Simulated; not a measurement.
# H_Al in AlH3 (R-3c), charge +1, part 2 of 2

Wanted: the geometry of H_Al at charge +1 in AlH3 (R-3c), and the states that it brings. We take a cell of 64 host atoms with 1 Al taken out and 1 H put in.

Plane-wave PAW DFT, LDA and r2SCAN; relaxation and single points of a defect supercell at fixed charge in a uniform background.

So far: Set-up; Relaxing the atoms, LDA.

### Step 2. Relaxing the atoms, LDA (continued)

Level of this step: plane-wave PAW DFT, LDA; relaxation of all atoms of a defect supercell at fixed charge in a uniform background.

Step by step (22 of 33):

| step | energy less that of the first step (eV) | largest force component (eV/Å) |
| --- | --- | --- |
| 1 | 0.0000 | 0.7284 |
| 3 | -1.9633 | 1.2342 |
| 4 | -2.4289 | 1.2096 |
| 6 | -3.1529 | 0.5767 |
| 7 | -3.5291 | 0.7792 |
| 9 | -4.2267 | 1.3278 |
| 10 | -4.7071 | 1.3567 |
| 12 | -5.7081 | 1.4032 |
| 13 | -6.2439 | 0.3305 |
| 15 | -6.6746 | 0.5180 |
| 16 | -6.9641 | 0.9057 |
| 18 | -7.4417 | 1.0648 |
| 19 | -7.5912 | 0.4667 |
| 21 | -7.6355 | 0.1948 |
| 22 | -7.6457 | 0.1508 |
| 24 | -7.6118 | 0.2798 |
| 25 | -7.6576 | 0.0549 |
| 27 | -7.6597 | 0.1659 |
| 28 | -7.6321 | 0.2156 |
| 30 | -7.6635 | 0.0385 |
| 31 | -7.6639 | 0.0333 |
| 33 | -7.6640 | 0.0047 |

Relaxation steps 20, 24, 28 were tried and not accepted.

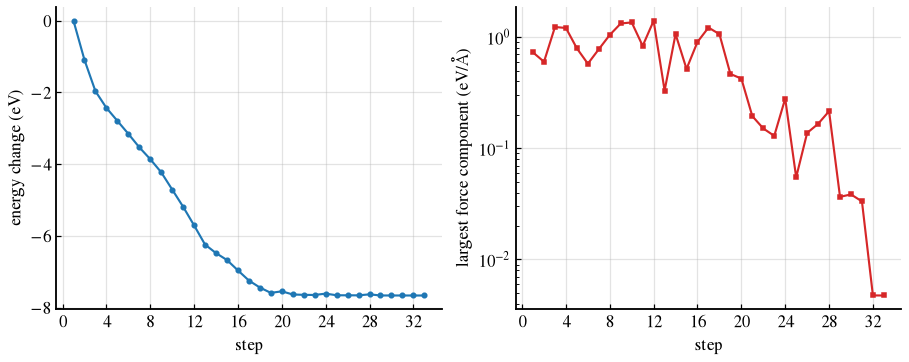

Energy and largest force along the relaxation.

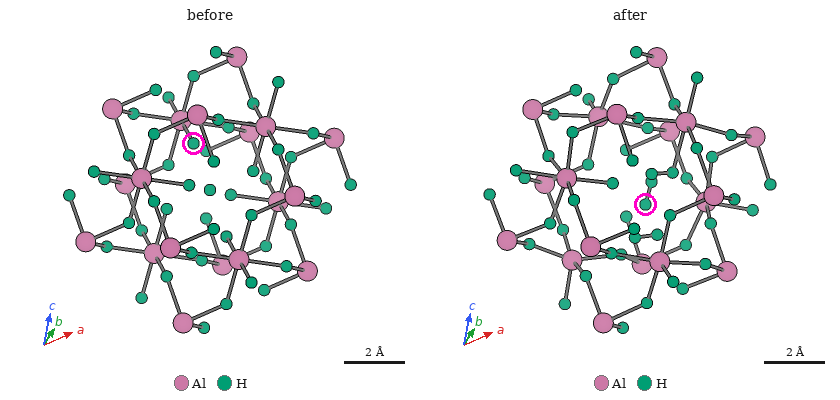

Before and after: the atoms that start within 5 Å of the centre. H28, which moves most, is ringed if it is among them.

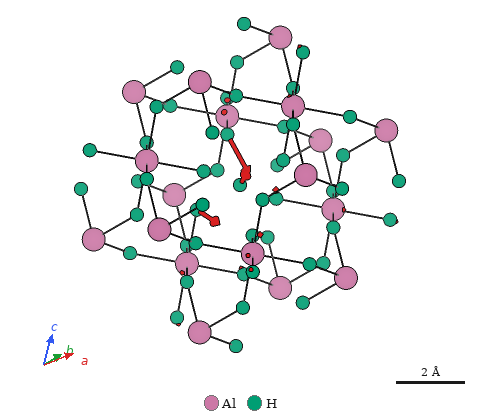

Displacements in the relaxation from the typed sites near the centre, scaled, the mean shift taken out; the longest in the cell stands for 2.61 Å.

The atoms that moved most (Å, from the sites as typed, ahead of the random displacement, the mean shift of all atoms taken out):

| atom | dx | dy | dz | length |
| --- | --- | --- | --- | --- |
| H28 | -0.160 | 2.583 | -0.317 | 2.607 |
| H23 | 1.844 | 0.952 | -0.271 | 2.093 |
| H58 | 1.145 | -0.553 | 0.322 | 1.312 |
| H56 | -0.091 | -0.324 | 0.322 | 0.465 |
| H38 | 0.023 | 0.207 | 0.323 | 0.384 |
| Al25 | -0.291 | -0.066 | 0.128 | 0.324 |
| Al17 | -0.177 | 0.139 | -0.173 | 0.284 |
| H30 | -0.244 | 0.124 | 0.057 | 0.280 |

The largest force component ends at 0.0047 eV/Å, within the tolerance of 0.02 eV/Å. The energy fell by 7.66 eV, counted from the randomly displaced start.

Neighbours of H58 at the end:

| atom | distance (Å) |
| --- | --- |
| H43 | 0.831 |
| H13 | 1.470 |
| H48 | 2.140 |
| Al41 | 2.145 |
| H39 | 2.225 |
| H38 | 2.226 |
| H23 | 2.309 |
| H44 | 2.551 |
| H56 | 2.599 |

Among the atoms that came to bonding distance: H43–H58 0.83 Å (from 1.71); H38–H23 0.80 Å (from 2.44); H28–H56 0.80 Å (from 2.44).

### Step 3. Levels and charges at this geometry

Defect states can disperse in a cell of this size, so the energy is taken again at a 2×2×2 shifted mesh, on the relaxed structure. This run also reports how far each state near the gap is spread, and the spin density at the nuclei.

The sampling is now a 2×2×2 shifted mesh.

File qp1_M1.point/input.yaml:

```yaml
crystal:
  checkpoint: "../qp1_M1.relax_smeared.run"
  host: checkpoint
total_charge: 1
basis:
  ecutwfc: 420
  xc_grid: 2
hamiltonian:
  xc: lda
kpoints:
  mp_grid: { grid: [2, 2, 2], shift: [0.5, 0.5, 0.5] }
magnetization:
  spin_polarized: true
  initial_magnetization: 1
  spin_locking: { lock_magnetization: hard }
scf:
  occupations: { method: fermi_dirac, width: 0.01 }
  max_iter: 60
output:
  forces: true
  eigenvalues: true
  charged_corrections:
    epsilon: [5.15, 5.15, 5.35]
    static_epsilon: [11.67, 11.67, 14.54]
    defect_position: [0.5, 0.5, 0.5]
  eigenstates: { localisation: true }
  populations: true
  efg: {}
  band_densities: [{ bands: [v1, v1] }, { bands: [c1, c1] }]
  write_density: true
  write_potential: true
  volumetric_format: npy
checkpoint:
  write: "../qp1_M1.point.run"
  compress: false
  write_wavefunctions: false
  write_every: 100000
```

On the command line:

```sh
> dft run input.yaml --threads 2 --pin off --max-ram 3768MiB --backend cpu --events-out ev --progress --plain --runs-dir out
```

Numbers of over 12 decimals in the logs are rounded to 6 here.

The log of the run:

```text
[...]
crystal.checkpoint: the structure is that of <dir>, a `relax` run, at its step 33: its result, under lda at a charge of 1 e; 64 atoms read, 0 with a starting moment; no density is read with it (checkpoint.read); crystal.structure_sha256 for this input is
[...]
Crystal: 64 atoms, lattice volume = 497.759 Å³
Basis set: ecut = 420 eV, 9777 PW (Γ), exchange–correlation on 128×128×128 points (8 copies of the dense FFT grid, shifted against one another)
Bands: 111, of which v1, the nominal top of the filled ones, is band 47 counted from 1 (46 counted from 0)
Symmetry: 1 space group operations
[...]
k-points: 4 of 8 (time reversal used)
[...]
Starting moments: Σ|m| = 1 μB on 64 of 64 sites
[...]
SCF iter   1: F=—  HF=-8470.599160 eV  |F-HF|=—  |Δ(HF+E_count)|=         —  Δρ=4.33e-2 (↑4.18e-2 ↓4.33e-2)  dr2=2.89e1  dr2_m=6.47e-3  M=1.000 μB ∫|m|=1.000 μB  β_m=0.30  ethr=3.10e-3  ⟨swp⟩=5.5  Hψ=4056  notcnv=0  defer=306
[...]
SCF iter   9: F=-8459.880410 eV  HF=-8459.880410 eV  |F-HF|=3.18e-10  |Δ(HF+E_count)|=   1.21e-8  Δρ=2.94e-7 (↑2.94e-7 ↓2.93e-7)  dr2=3.44e-9  dr2_m=1.01e-11  M=1.000 μB ∫|m|=1.003 μB  ethr=7.85e-11  ⟨swp⟩=6.9  Hψ=2791  notcnv=0
SCF 1 converged in 9 iterations: F = -8459.880410 eV  dr2 = 3.44e-9
[...]
SCF converged after 9 iterations
Stability checked in part: among states of this total moment the steps that led to this state did not find it unstable. No probe was made; neither looks for a lower state of another moment (fixed_total_moment; see scf.lower_state_search)
Magnetization: 1.0000 μB (47.0000 up, 46.0000 down)
Absolute magnetization: 1.0034 μB (∫|ρ↑−ρ↓|, with the PAW one-centre terms)
[...]
Per-site moments (μB) at R_I (Å): [(0.010702, 0.711187), (0.00385275, 0.687521), (0.00229918, 0.709418), [... 61 left out ...]
Free energy (F): -8459.880410 eV
[...]
Internal energy: -8459.880368 eV  (E = F + TS)
E sigma→0 (E₀):  -8459.880389 eV
Entropy (-TS):   -0.000042 eV (-0.001 meV/atom)
Fermi energy:    4.512740 (↑ 4.666871, ↓ 3.051652) eV
[...]
--- Forces (eV/Å), atoms counted from 1 ---
  atom   1  Al     0.03732890     0.01630635    -0.08632470
  atom   2  Al     0.03447811    -0.00589832     0.00996238
  [... 10 atoms left out ...]
  atom  13  H     -0.07982158     0.05284650     0.02102001
  [... 7 atoms left out ...]
  atom  21  H     -0.05619989     0.07258994     0.03554508
  [... 1 atom left out ...]
  atom  23  H     -0.06253661    -0.06647938     0.10194152
  [... 4 atoms left out ...]
  atom  28  H      0.03688539    -0.07412596     0.07665324
  [... 9 atoms left out ...]
  atom  38  H      0.01414137    -0.05713296    -0.09294431
  atom  39  H     -0.03558676     0.06762546     0.02405288
  [... 3 atoms left out ...]
  atom  43  H      0.00998546    -0.03494627    -0.02535303
  [... 8 atoms left out ...]
  atom  52  H     -0.05662986     0.01005089    -0.02280877
  [... 3 atoms left out ...]
  atom  56  H     -0.01652778    -0.03344581    -0.15008577
  [... 1 atom left out ...]
  atom  58  H     -0.05364005     0.01348670     0.08094163
  [... 6 atoms left out ...]
  max |Σ_I F_I| component: 3.50e-6 eV/Å
--- PAW observables at the nuclei: V_zz in 10²¹ V/m², potentials from the cell's mean, atoms counted from 1 ---
  [... 24 lines on atoms farther from the defect left out ...]
  atom  13  H  V_zz =    +0.974988   η = 0.0427   by run symmetry: allowed
            electrostatic potential = -39.276944 V   contact ρ = 2.738866 e/Å³   contact ρ_s (e/Å³): all electrons +0.014224, valence +0.014276
  [... 14 lines on atoms farther from the defect left out ...]
  atom  21  H  V_zz =    +0.853090   η = 0.4115   by run symmetry: allowed
[...]
atom  23  H  V_zz =    +2.242856   η = 0.2169   by run symmetry: allowed
[...]
atom  28  H  V_zz =    +2.279124   η = 0.1134   by run symmetry: allowed
[...]
atom  38  H  V_zz =    +2.263264   η = 0.1483   by run symmetry: allowed
[...]
atom  39  H  V_zz =    +1.107179   η = 0.2266   by run symmetry: allowed
[...]
atom  43  H  V_zz =    +1.920870   η = 0.2753   by run symmetry: allowed
[...]
atom  52  H  V_zz =    +0.979648   η = 0.2627   by run symmetry: allowed
[...]
atom  56  H  V_zz =    +2.270752   η = 0.1669   by run symmetry: allowed
[...]
atom  58  H  V_zz =    +1.673221   η = 0.1431   by run symmetry: allowed
[...]
F Makov-Payne    = n/a  (the rows are of the electrons' constant alone; dft place-levels tells what screens the charge)
[...]
--- Band table (eV; the first three rows and the last of 8) ---
[...]
[... further k-points left out ...]
--- Löwdin populations: 64 sites ---
  site symbol       q [e]    m [muB]
     0     Al      2.3814     0.0575
     1     Al      2.3835     0.0186
  [... 10 atoms left out ...]
    12      H      1.2200     0.0052
  [... 7 atoms left out ...]
    20      H      1.1819     0.0016
  [... 1 atom left out ...]
    22      H      0.9294     0.0054
  [... 4 atoms left out ...]
    27      H      0.9312     0.0099
  [... 9 atoms left out ...]
    37      H      0.9317     0.0092
    38      H      1.1809     0.0009
  [... 3 atoms left out ...]
    42      H      1.0026     0.0006
  [... 8 atoms left out ...]
    51      H      1.1877     0.0010
  [... 3 atoms left out ...]
    55      H      0.9421     0.0025
  [... 1 atom left out ...]
    57      H      0.8870     0.0085
  [... 6 atoms left out ...]
  spilling = 0.009560 (of n_electrons = 93.000000)
--- Band densities, each state counted as filled ---
  window                                       electrons  max residual (eV)  cut levels
  bands: [v1, v1]                    1.000000 + 1.000000             1.1e-4           0
  bands: [c1, c1]                    1.000000 + 1.000000             1.5e-4           0
```

Wall time 56 s (2 threads of Arm Neoverse V2, shared host); peak memory 1.1 GiB; 1.9 min of CPU time.

Under LDA at a 2×2×2 shifted mesh the largest force component on this structure is 0.27 eV/Å, so it isn't at rest in these settings.

From eigenstates.tsv, first k-point; energies on the run's zero. The participation number counts the atoms that a state is spread over, of 64; bands count from 0.

| spin | band | energy (eV) | occupation | participation | largest share on | share |
| --- | --- | --- | --- | --- | --- | --- |
| down | 40 | 0.803 | 1.00 | 31.7 | H64 | 0.06 |
| down | 41 | 0.858 | 1.00 | 32.0 | H59 | 0.07 |
| down | 42 | 1.011 | 1.00 | 35.9 | H22 | 0.05 |
| down | 43 | 1.148 | 1.00 | 29.5 | H61 | 0.08 |
| down | 44 | 1.207 | 1.00 | 25.1 | H4 | 0.08 |
| down | 45 | 1.376 | 1.00 | 10.5 | H13 | 0.28 |
| down | 46 | 4.427 | 0.00 | 47.2 | Al17 | 0.04 |
| down | 47 | 4.794 | 0.00 | 57.6 | Al25 | 0.03 |
| down | 48 | 4.877 | 0.00 | 56.1 | Al41 | 0.03 |
| down | 49 | 5.029 | 0.00 | 57.1 | Al57 | 0.03 |
| down | 50 | 5.439 | 0.00 | 44.4 | Al25 | 0.06 |
| up | 41 | 0.829 | 1.00 | 32.1 | H59 | 0.07 |
| up | 42 | 0.982 | 1.00 | 36.0 | H22 | 0.05 |
| up | 43 | 1.120 | 1.00 | 29.2 | H61 | 0.08 |
| up | 44 | 1.181 | 1.00 | 24.9 | H4 | 0.08 |
| up | 45 | 1.349 | 1.00 | 10.3 | H13 | 0.29 |
| up | 46 | 4.336 | 1.00 | 46.0 | Al17 | 0.05 |
| up | 47 | 4.735 | 0.00 | 57.3 | Al25 | 0.03 |
| up | 48 | 4.820 | 0.00 | 55.4 | Al41 | 0.03 |
| up | 49 | 4.984 | 0.00 | 57.0 | Al57 | 0.03 |
| up | 50 | 5.346 | 0.00 | 42.8 | Al25 | 0.07 |
| up | 51 | 5.576 | 0.00 | 51.9 | Al17 | 0.05 |

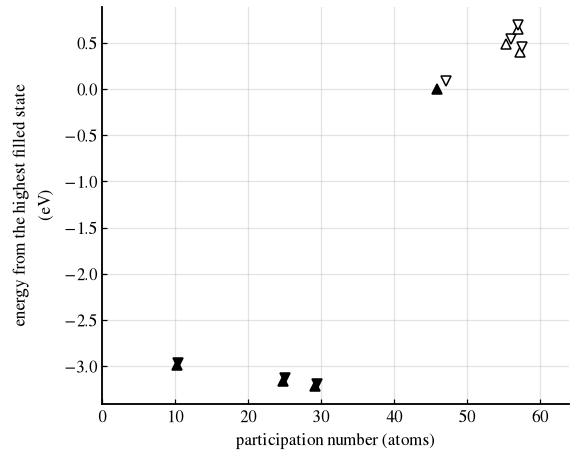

States next to the filling edge at the first k-point: energy against spread. Filled marks are occupied, open marks empty; triangles up and down are the spins.

Löwdin populations of the atoms near the centre, and their excess over far atoms of the same element, which can also hold differences between inequivalent host sites (the log counts sites from 0):

| atom | distance from the centre (Å) | electrons | excess |
| --- | --- | --- | --- |
| H58 | 1.31 | 0.887 | -0.294 |
| H43 | 1.60 | 1.003 | -0.178 |
| H23 | 1.64 | 0.929 | -0.252 |
| H13 | 1.69 | 1.220 | 0.039 |
| H38 | 1.73 | 0.932 | -0.249 |
| H56 | 1.76 | 0.942 | -0.239 |
| H28 | 1.77 | 0.931 | -0.250 |
| H21 | 2.87 | 1.182 | 0.001 |

The atoms' spheres hold 0.27 of the 1 μB, none over 0.02 μB.

Contact couplings A = (2/3) μ0 ge μB gN μN ρs / (2S h), for each element's most abundant magnetic isotope:

| atom | isotope | distance from the centre (Å) | contact spin density (e/Å³) | A (MHz) |
| --- | --- | --- | --- | --- |
| Al10 | 27Al | 4.23 | 1.90 | 328.1 |
| Al17 | 27Al | 3.43 | 1.89 | 325.7 |
| Al50 | 27Al | 4.62 | 1.81 | 312.7 |
| Al25 | 27Al | 3.46 | 1.73 | 299.2 |
| Al57 | 27Al | 5.26 | 1.62 | 279.8 |
| Al1 | 27Al | 5.24 | 1.57 | 271.1 |
| Al34 | 27Al | 4.27 | 1.50 | 259.0 |
| Al18 | 27Al | 4.23 | 1.49 | 257.6 |
| Al42 | 27Al | 4.61 | 1.42 | 244.7 |
| Al49 | 27Al | 3.37 | 1.38 | 237.7 |

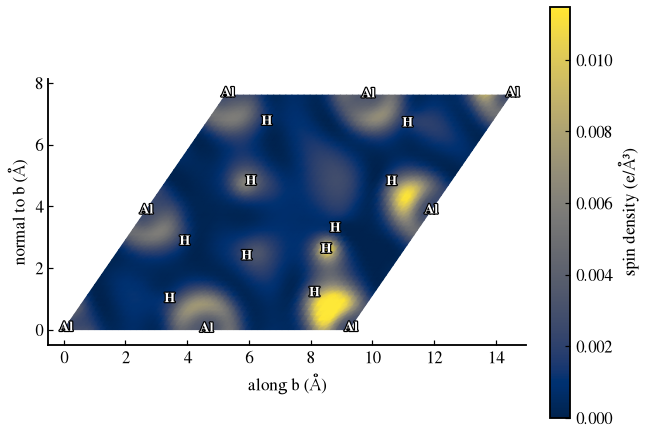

Spin density in the bc plane at fractional x = 0.500, through the centre, with atoms of H and Al within 0.45 Å of it.

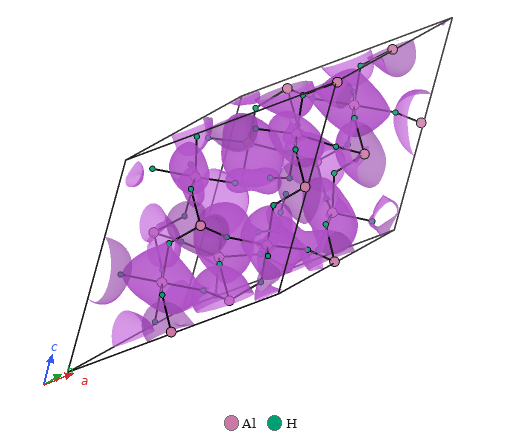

Surface of spin density = 0.0025 e/Å³, which holds about 70 % of the integral of its size.

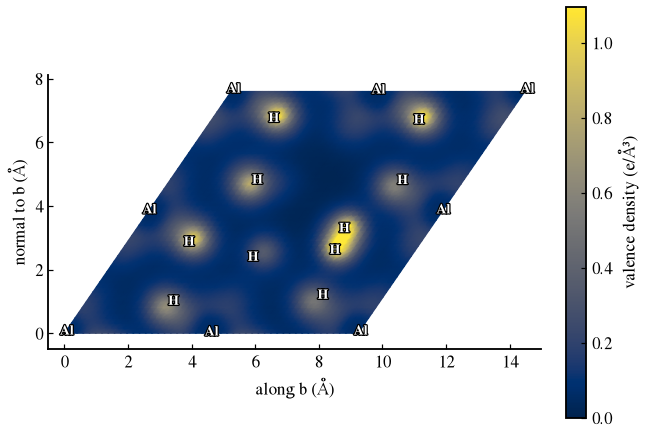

Valence density in the bc plane at fractional x = 0.500, through the centre, with atoms of H and Al within 0.45 Å of it. It is the smooth field of the valence electrons, not physical close to the nuclei.

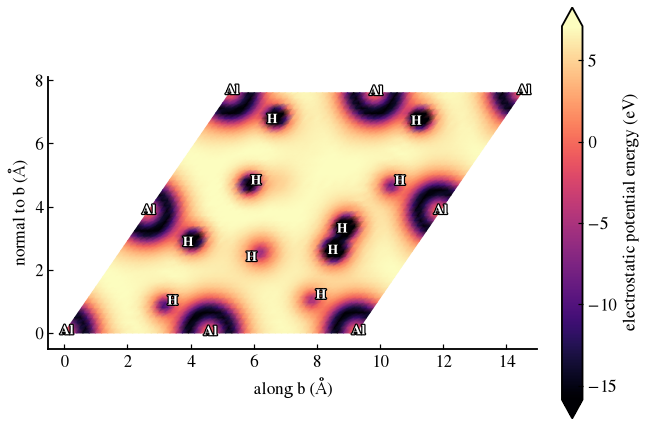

Electrostatic potential energy in the bc plane at fractional x = 0.500, through the centre, with atoms of H and Al within 0.45 Å of it. With pseudopotentials it is smooth inside the atoms' cores, unlike the true potential.

### Step 4. Single point on the relaxed structure, r2SCAN

r2SCAN on the same structure is run to see how far the result rests on the functional, though not on the errors that semilocal functionals share; the sampling changes too, to the zone centre alone, so differences hold both changes.

The sampling is now the zone centre alone.

File qp1_M1.r2scan/input.yaml:

```yaml
crystal:
  checkpoint: "../qp1_M1.relax_smeared.run"
  host: checkpoint
total_charge: 1
basis:
  ecutwfc: 500
  xc_grid: 2
hamiltonian:
  xc: r2scan
kpoints:
  mp_grid: { grid: [1, 1, 1] }
magnetization:
  spin_polarized: true
  initial_magnetization: 1
  spin_locking: { lock_magnetization: hard }
scf:
  occupations: { method: fermi_dirac, width: 0.01 }
  max_iter: 60
output:
  forces: true
  eigenvalues: true
  charged_corrections:
    epsilon: [5.15, 5.15, 5.35]
    static_epsilon: [11.67, 11.67, 14.54]
    defect_position: [0.5, 0.5, 0.5]
checkpoint:
  write: "../qp1_M1.r2scan.run"
  compress: false
  write_wavefunctions: false
  write_every: 100000
```

The log of the run:

```text
[...]
Warning: This run holds its total moment fixed (magnetization.spin_locking.lock_magnetization: hard) and mixes its density by anderson or broyden (scf.mixing.algorithm, typed or taken by auto). [...]
[...]
Crystal: 64 atoms, lattice volume = 497.759 Å³
Basis set: ecut = 500 eV, 12605 PW (Γ), exchange–correlation on 144×144×144 points (8 copies of the dense FFT grid, shifted against one another)
Bands: 111, of which v1, the nominal top of the filled ones, is band 47 counted from 1 (46 counted from 0)
Symmetry: 1 space group operations
[...]
k-points: 1
[...]
Starting moments: Σ|m| = 1 μB on 64 of 64 sites
[...]
--- Forces (eV/Å), atoms counted from 1 ---
  atom   1  Al     0.01936966     0.00978340    -0.01826620
  atom   2  Al     0.04304004     0.04567620     0.00724876
  [... 10 atoms left out ...]
  atom  13  H     -0.15335546    -0.12010157    -0.07405786
  [... 7 atoms left out ...]
  atom  21  H     -0.16880375     0.02018817    -0.06903445
  [... 1 atom left out ...]
  atom  23  H      0.41535602     0.50394634     0.76563105
  [... 4 atoms left out ...]
  atom  28  H      0.17273261    -0.61157818     0.79074045
  [... 9 atoms left out ...]
  atom  38  H     -0.41745585    -0.55933330    -0.77757681
  atom  39  H      0.07667113     0.18488677    -0.01214130
  [... 3 atoms left out ...]
  atom  43  H     -0.14893849    -0.57680760    -0.58353936
  [... 8 atoms left out ...]
  atom  52  H     -0.10691137     0.12066251     0.04161124
  [... 3 atoms left out ...]
  atom  56  H     -0.13458963     0.55229598    -0.84891487
  [... 1 atom left out ...]
  atom  58  H      0.10781637     0.52469810     0.61536084
  [... 6 atoms left out ...]
  max |Σ_I F_I| component: 2.79e-4 eV/Å
[...]
--- Band table (eV) ---
[...]
[key lines of the parts left out:]
SCF converged after 15 iterations
Magnetization: 1.0000 μB (47.0000 up, 46.0000 down)
Free energy (F): -8889.794753 eV
Fermi energy:    4.421248 (↑ 4.856804, ↓ 2.827883) eV
```

The job ended after 31 s (2 threads; peak memory 1.1 GiB).

Under r2SCAN at the zone centre alone the largest force component on this structure is 0.85 eV/Å, so it isn't at rest in these settings. Filled and empty levels lie 0.25 eV apart, against 0.09 eV under LDA at the same k-points.

The atoms' spheres hold 0.21 of the 1 μB, none over 0.02 μB.

From the caveats of place-levels on the LDA run of this state at a 2×2×2 shifted mesh, each cut to its opening words:

- charge +1 (1 μB): how wide its charge is, is not read beside other atoms or cores, and a band state would take no correction
- charge +1 (1 μB): a band-filling correction moves a carrier to the host's band edge, which changes its energy by -0.281 eV
- charge +1 (1 μB): its alignment with the host at atomic sites is doubtful: the mean over the far sites moves by +0.0697 eV from their farther parts to their nearer, more than [...]
- charge +1 (1 μB): its alignment with the host at atomic sites is doubtful: the bonds of the host's hydrogens, which are not read, differ in the charged cell from the host's by [...]
- charge +1 (1 μB): the host's ions (past the first shell or, of a walk that freed a part, those that it held) aren't shown at rest: they stand up to 0.278 Å off their sites, 2.08 [...]
- charge +1 (1 μB): its sublattices stand up to 0.0412 Å off the host's, which by the two runs' forces adds about -0.01 eV to its energy against the host's, and moves the band [...]
- charge +1 (1 μB): its displacements don't fall off away from the defect: farther atoms stand 0.056 Å off the host's places
- charge +1 (1 μB): its moments are held at its close (magnetization.spin_locking), by a field of 0.086 eV a Bohr magneton, and its energy and levels are of the state that this [...]

### Step 5. What came out

* charge: +1
* total moment: 1.00 μB, locked in the input
* energy gained in the first finished relaxation of this state as set up: 7.66 eV, from the randomly displaced start
* largest displacement from the ideal sites (LDA): 2.61 Å
* neighbours of H58 (LDA): H 0.83, H 1.47, H 2.14, Al 2.15, H 2.23, H 2.23 Å
* move of H58 off its site: 1.31 Å
* states at the filling edge: highest filled above lowest empty

At charge +1 the cell relaxes by 7.66 eV from its start (a figure that depends in part on that start) in its first finished relaxation; after the last one (LDA) atoms stand up to 2.61 Å from the ideal sites. place-levels (LDA) holds charge +1 at 1 μB, and puts (+2/+1) at 2.30 eV (with band filling) (no change of the lowest state) and (+1/0) at 1.09 eV (with band filling) (no change of the lowest state) above the valence top, with a gap of 2.28 eV. The energy fell by 7.664 eV from the randomly displaced start; against the sites as typed, H28 ends farthest off, by 2.61 Å, once the mean shift is taken out. H58 ends 1.31 Å from where it was put, so the defect's name tells the start alone. Under LDA at a 2×2×2 shifted mesh the largest force component on this structure is 0.27 eV/Å, so it isn't at rest in these settings. Under LDA at a 2×2×2 shifted mesh, the highest filled level lies above the lowest empty one, over k-points or spin channels, under a smearing of 0.01 eV. Under LDA at a 2×2×2 shifted mesh, the place-levels run that reads this state adds a band-filling term of -0.28 eV, which it does where it finds carriers beyond a band edge of the host. Under LDA the spin or a carrier reads as spread out; as far as it is, those hyperfine couplings shrink as the cell grows and aren't those of a centre alone. Fixed occupations did not converge here, and a width of 0.01 eV did. What this leaves open: the images are only 8.6 Å apart; LDA makes the gap too small and tends to spread out bound carriers; force components of up to 0.27 eV/Å remain in a run at the final settings.

[Logs are printed without paths, hosts, clocks, repeated set-up lines and the standing remarks that a program may print on its own settings, such as how far it seeks lower states.]

[Hosts, paths, dates, database ids (printed as entryN), source tags and the programs' standing remarks are cut or masked in the printed files.]

[A defect's name tells the site on which it was built; relaxed atoms can leave that site.]

[For some hosts the program warned that the k-mesh of the response run may be too coarse for force constants and the static dielectric constant; such warnings are not shown here.]
